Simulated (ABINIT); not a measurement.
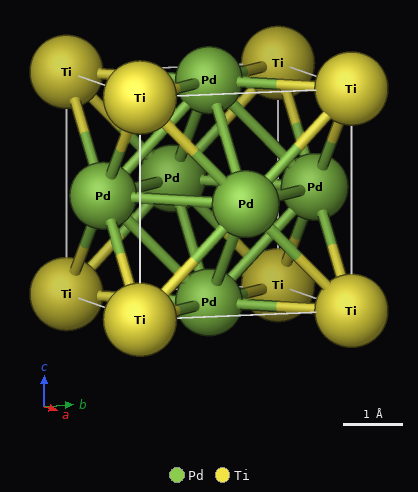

**Figure 1.** The input geometry (ball-and-stick view of the cell of the calculation, seen slightly off an axis). An atom can appear more than once, as a periodic image.

Positron calculation, with input and output: TiPd₃ (part 1 of 2)

- system: TiPd₃ (Pm-3m, 4 atoms in the cell)
- method: Kohn-Sham DFT of a periodic cell, LDA, JTH PAW LDA v2.0, no spin polarisation (ABINIT 10.8.3)

The structure derives from an entry of the Crystallography Open Database.

Input
```
# Datasets
ndtset 2

# Pseudopotentials
pp_dirpath "./"
pseudos "Pd.LDA_PW-JTH.xml, Ti.LDA_PW-JTH.xml"

# Structure
acell 3.82 3.82 3.82 Angstrom
rprim
     1.0000000000     0.0000000000     0.0000000000
     0.0000000000     1.0000000000     0.0000000000
     0.0000000000     0.0000000000     1.0000000000
ntypat 2
znucl 46 22
natom 4
typat 1 1 1 2
xred
            1/2            1/2            0.0
            1/2            0.0            1/2
            0.0            1/2            1/2
            0.0            0.0            0.0

# Plane-wave basis
ecut 16.0
pawecutdg 32.0

# Exchange and correlation
ixc 7

# SCF cycle
nstep 80

# Output
iomode 3
prteig 0
prtebands 0
prtwf 0

# Dataset 1: electrons
kptopt1 1
ngkpt1 5 5 5
nshiftk1 1
shiftk1 0.0 0.0 0.0
nband1 40
occopt1 6
tsmear1 0.136 eV
tolvrs1 1.0e-10
prtden1 1

# Dataset 2: positron in the electrons' density
positron2 1
ixcpositron2 31
getden2 1
kptopt2 0
nkpt2 1
kpt2 0.0 0.0 0.0
nband2 1
occopt2 2
occ2 1.0
posocc2 1.0
toldfe2 1.0e-7
nline2 10
nnsclo2 2
optforces2 0
optstress2 0
prtden2 0
```

Command:
```bash
abinit run.abi > log 2>&1
```

What the program printed
```
.Version 10.8.3 of ABINIT
 DATASET    1 : space group Pm -3 m (#221); Bravais cP (primitive cubic)
================================================================================
 Values of the parameters that define the memory need for DATASET  1.
     intxc =       0    ionmov =       0      iscf =      17    lmnmax =      18
     lnmax =       6     mgfft =      27  mpssoang =       3    mqgrid =    3001
     natom =       4  nloc_mem =       2    nspden =       1   nspinor =       1
    nsppol =       1      nsym =      48    n1xccc =       1    ntypat =       2
    occopt =       6   xclevel =       1
       mpw =        1165          nfft =       19683          nkpt =          10
 PAW method is used; the additional fine FFT grid is defined by:
   mgfftf=        40    nfftf =     64000
================================================================================
================================================================================

 DATASET    2 : space group Pm -3 m (#221); Bravais cP (primitive cubic)
================================================================================
 Values of the parameters that define the memory need for DATASET  2.
     intxc =       0    ionmov =       0      iscf =      17    lmnmax =      18
     lnmax =       6     mgfft =      27  mpssoang =       3    mqgrid =    3001
     natom =       4  nloc_mem =       2    nspden =       1   nspinor =       1
    nsppol =       1      nsym =      48    n1xccc =       1    ntypat =       2
    occopt =       2   xclevel =       1
       mpw =         595          nfft =       19683          nkpt =           1
 PAW method is used; the additional fine FFT grid is defined by:
   mgfftf=        40    nfftf =     64000
================================================================================
================================================================================

--------------------------------------------------------------------------------
------------- Echo of variables that govern the present computation ------------
--------------------------------------------------------------------------------
 -outvars: echo values of preprocessed input variables --------
            acell      7.2187538010E+00  7.2187538010E+00  7.2187538010E+00 Bohr
              amu      1.06420000E+02  4.78800000E+01
             ecut      1.60000000E+01 Hartree
           getden1          0
           getden2          1
              ixc           7
      ixcpositron1          1
      ixcpositron2         31
           jdtset        1    2
           kptopt1          1
           kptopt2          0
         kptrlatt        5    0    0      0    5    0      0    0    5
          kptrlen1     3.60937690E+01
          kptrlen2     3.00000000E+01
            natom           4
            nband1         40
            nband2          1
           ndtset           2
            ngfft          27      27      27
          ngfftdg          40      40      40
             nkpt1         10
             nkpt2          1
            nline1          4
            nline2         10
           nnsclo1          0
           nnsclo2          2
            nstep          80
             nsym          48
           ntypat           2
           occopt1          6
           occopt2          2
        optforces1          2
        optforces2          0
        optstress1          1
        optstress2          0
        pawecutdg      3.20000000E+01 Hartree
         positron1          0
         positron2          1
           prtden1          1
           prtden2          0
        prtebands           0
           prteig           0
            prtwf           0
           shiftk1     0.00000000E+00  0.00000000E+00  0.00000000E+00
           shiftk2     5.00000000E-01  5.00000000E-01  5.00000000E-01
          spgroup         221
           toldfe1     0.00000000E+00 Hartree
           toldfe2     1.00000000E-07 Hartree
           tolvrs1     1.00000000E-10
           tolvrs2     0.00000000E+00
           tsmear1     4.99790782E-03 Hartree
           tsmear2     1.00000000E-02 Hartree
            typat      1  1  1  2
           useylm           1
           xangst      1.9100000000E+00  1.9100000000E+00  0.0000000000E+00
                       1.9100000000E+00  0.0000000000E+00  1.9100000000E+00
                       0.0000000000E+00  1.9100000000E+00  1.9100000000E+00
                       0.0000000000E+00  0.0000000000E+00  0.0000000000E+00
            xcart      3.6093769005E+00  3.6093769005E+00  0.0000000000E+00
                       3.6093769005E+00  0.0000000000E+00  3.6093769005E+00
                       0.0000000000E+00  3.6093769005E+00  3.6093769005E+00
                       0.0000000000E+00  0.0000000000E+00  0.0000000000E+00
             xred      5.0000000000E-01  5.0000000000E-01  0.0000000000E+00
                       5.0000000000E-01  0.0000000000E+00  5.0000000000E-01
                       0.0000000000E+00  5.0000000000E-01  5.0000000000E-01
                       0.0000000000E+00  0.0000000000E+00  0.0000000000E+00
            znucl       46.00000   22.00000

================================================================================

 chkinp: Checking input parameters for consistency, jdtset=   1.

 chkinp: Checking input parameters for consistency, jdtset=   2.

================================================================================
== DATASET  1 ==================================================================

--- !DatasetInfo
iteration_state: {dtset: 1, }
dimensions: {natom: 4, nkpt: 10, mband: 40, nsppol: 1, nspinor: 1, nspden: 1, mpw: 1165, }
cutoff_energies: {ecut:  16.0, pawecutdg:  32.0, }
electrons: {nelect:   6.60000000E+01, charge:   0.00000000E+00, occopt:   6.00000000E+00, tsmear:   4.99790782E-03, }
meta: {optdriver: 0, ionmov: 0, optcell: 0, iscf: 17, paral_kgb: 0, }
...

 Exchange-correlation functional for the present dataset will be:
  LDA: Perdew-Wang 92 LSD fit to Ceperley-Alder data - ixc=7
  J.P.Perdew and Y.Wang, PRB 45, 13244 (1992)

 Real(R)+Recip(G) space primitive vectors, cartesian coordinates (Bohr,Bohr^-1):
 R(1)=  7.2187538  0.0000000  0.0000000  G(1)=  0.1385281  0.0000000  0.0000000
 R(2)=  0.0000000  7.2187538  0.0000000  G(2)=  0.0000000  0.1385281  0.0000000
 R(3)=  0.0000000  0.0000000  7.2187538  G(3)=  0.0000000  0.0000000  0.1385281
 Unit cell volume ucvol=  3.7617219E+02 bohr^3
 Angles (23,13,12)=  9.00000000E+01  9.00000000E+01  9.00000000E+01 degrees

 Coarse grid specifications (used for wave-functions):

 getcut: wavevector=  0.0000  0.0000  0.0000  ngfft=  27  27  27
         ecut(hartree)=     16.000   => boxcut(ratio)=   2.00026

 Fine grid specifications (used for densities):

 getcut: wavevector=  0.0000  0.0000  0.0000  ngfft=  40  40  40
         ecut(hartree)=     32.000   => boxcut(ratio)=   2.17599

--- Pseudopotential description ------------------------------------------------
- pspini: atom type   1  psp file is ./Pd.LDA_PW-JTH.xml
 Pseudopotential format is: paw10
 basis_size (lnmax)=  6 (lmn_size= 18), orbitals=   0   0   1   1   2   2
 Spheres core radius: rc_sph= 2.51164926
 Shapefunction is SIN type: shapef(r)=[sin(pi*r/rshp)/(pi*r/rshp)]**2
 Radius for shape functions =  2.51164926
 Compensation charge density is not taken into account in XC energy/potential

- pspini: atom type   2  psp file is ./Ti.LDA_PW-JTH.xml
 Pseudopotential format is: paw10
 basis_size (lnmax)=  6 (lmn_size= 18), orbitals=   0   0   1   1   2   2
 Spheres core radius: rc_sph= 2.30802695
 Shapefunction is BESSEL type: shapef(r,l)=aa(1,l)*jl(q(1,l)*r)+aa(2,l)*jl(q(2,l)*r)
 Radius for shape functions =  2.01037111
 Compensation charge density is not taken into account in XC energy/potential

   1.05103877E+04                                ecore*ucvol(ha*bohr**3)
--------------------------------------------------------------------------------

================================================================================

--- !BeginCycle
iteration_state: {dtset: 1, }
solver: {iscf: 17, nstep: 80, nline: 4, wfoptalg: 10, }
tolerances: {tolvrs: 1.00E-10, }
...

     iter   Etot(hartree)      deltaE(h)  residm     nres2
 ETOT  1  -424.83531560708    -4.248E+02 5.807E+01 3.326E+02
 ETOT  2  -448.60030825386    -2.376E+01 5.769E-01 2.723E+02
 ETOT  3  -446.49447735622     2.106E+00 2.685E-01 9.228E+01
 ETOT  4  -446.14477233271     3.497E-01 1.983E-01 3.251E+01
 ETOT  5  -446.10605681608     3.872E-02 6.839E-02 1.602E+01
 ETOT  6  -446.05073953826     5.532E-02 9.227E-02 3.237E+00
 ETOT  7  -446.06192300916    -1.118E-02 7.376E-03 4.409E+00
 ETOT  8  -446.05272961413     9.193E-03 3.579E-03 6.383E-01
 ETOT  9  -446.05511614788    -2.387E-03 2.199E-03 1.296E+00
 ETOT 10  -446.05269482949     2.421E-03 2.210E-03 5.605E-02
 ETOT 11  -446.05454198549    -1.847E-03 3.920E-04 9.863E-02
 ETOT 12  -446.05437342540     1.686E-04 8.235E-05 1.913E-02
 ETOT 13  -446.05444585267    -7.243E-05 1.448E-05 2.703E-02
 ETOT 14  -446.05465708533    -2.112E-04 4.154E-05 8.904E-02
 ETOT 15  -446.05471513235    -5.805E-05 7.735E-06 1.259E-01
 ETOT 16  -446.05436723850     3.479E-04 8.289E-05 4.350E-03
 ETOT 17  -446.05440641954    -3.918E-05 3.283E-06 3.925E-03
 ETOT 18  -446.05441263413    -6.215E-06 6.573E-06 5.814E-03
 ETOT 19  -446.05451618402    -1.035E-04 1.162E-05 4.276E-02
 ETOT 20  -446.05442168403     9.450E-05 9.985E-06 1.244E-02
 ETOT 21  -446.05439383185     2.785E-05 8.569E-06 1.460E-04
 ETOT 22  -446.05439743387    -3.602E-06 9.040E-07 2.594E-05
 ETOT 23  -446.05439790024    -4.664E-07 3.594E-07 3.936E-05
 ETOT 24  -446.05439786907     3.117E-08 9.269E-08 1.448E-05
 ETOT 25  -446.05439784768     2.139E-08 2.232E-08 8.809E-07
 ETOT 26  -446.05439785191    -4.229E-09 1.138E-08 2.511E-07
 ETOT 27  -446.05439785153     3.765E-10 2.603E-09 1.247E-07
 ETOT 28  -446.05439785139     1.444E-10 1.884E-09 8.305E-09
 ETOT 29  -446.05439785145    -6.025E-11 9.750E-10 5.182E-09
 ETOT 30  -446.05439785145    -6.139E-12 4.084E-10 1.593E-10
 ETOT 31  -446.05439785146    -6.594E-12 1.935E-10 2.518E-11

 At SCF step   31       nres2   =  2.52E-11 < tolvrs=  1.00E-10 =>converged.

 Cartesian components of stress tensor (hartree/bohr^3)
  sigma(1 1)= -1.52876341E-05  sigma(3 2)=  0.00000000E+00
  sigma(2 2)= -1.52876341E-05  sigma(3 1)=  0.00000000E+00
  sigma(3 3)= -1.52876341E-05  sigma(2 1)=  0.00000000E+00

--- !ResultsGS
iteration_state: {dtset: 1, }
comment   : Summary of ground state results
lattice_vectors:
- [  7.2187538,   0.0000000,   0.0000000, ]
- [  0.0000000,   7.2187538,   0.0000000, ]
- [  0.0000000,   0.0000000,   7.2187538, ]
lattice_lengths: [   7.21875,    7.21875,    7.21875, ]
lattice_angles: [ 90.000,  90.000,  90.000, ] # degrees, (23, 13, 12)
lattice_volume:   3.7617219E+02
convergence: {deltae: -6.594E-12, res2:  2.518E-11, residm:  1.935E-10, diffor: null, }
etotal    :  -4.46054398E+02
entropy   :   0.00000000E+00
fermie    :   4.80798039E-01
cartesian_stress_tensor: # hartree/bohr^3
- [ -1.52876341E-05,   0.00000000E+00,   0.00000000E+00, ]
- [  0.00000000E+00,  -1.52876341E-05,   0.00000000E+00, ]
- [  0.00000000E+00,   0.00000000E+00,  -1.52876341E-05, ]
pressure_GPa:   4.4978E-01
xred      :
- [  5.0000E-01,   5.0000E-01,   0.0000E+00, Pd]
- [  5.0000E-01,   0.0000E+00,   5.0000E-01, Pd]
- [  0.0000E+00,   5.0000E-01,   5.0000E-01, Pd]
- [  0.0000E+00,   0.0000E+00,   0.0000E+00, Ti]
cartesian_forces: # hartree/bohr
- [ -0.00000000E+00,  -0.00000000E+00,  -0.00000000E+00, ]
- [ -0.00000000E+00,  -0.00000000E+00,  -0.00000000E+00, ]
- [ -0.00000000E+00,  -0.00000000E+00,  -0.00000000E+00, ]
- [ -0.00000000E+00,  -0.00000000E+00,  -0.00000000E+00, ]
force_length_stats: {min:   0.00000000E+00, max:   0.00000000E+00, mean:   0.00000000E+00, }
...

 Integrated electronic density in atomic spheres:
 ------------------------------------------------
 Atom  Sphere_radius  Integrated_density
    1        2.51165         17.07820787
    2        2.51165         17.07820787
    3        2.51165         17.07820787
    4        2.30803         10.16644139

================================================================================

 ----iterations are completed or convergence reached----

 Mean square residual over all n,k,spin=   88.231E-14; max=  19.352E-11
 reduced coordinates (array xred) for    4 atoms
       0.500000000000      0.500000000000      0.000000000000
       0.500000000000      0.000000000000      0.500000000000
       0.000000000000      0.500000000000      0.500000000000
       0.000000000000      0.000000000000      0.000000000000
 rms dE/dt=  0.0000E+00; max dE/dt=  0.0000E+00; dE/dt below (all hartree)
    1       0.000000000000      0.000000000000      0.000000000000
    2       0.000000000000      0.000000000000      0.000000000000
    3       0.000000000000      0.000000000000      0.000000000000
    4       0.000000000000      0.000000000000      0.000000000000
```

Run time: the ABINIT run behind this (4 atoms in its input) took 37 s on one thread of Intel Xeon Platinum 8488C (Sapphire Rapids). The host was shared with other jobs.
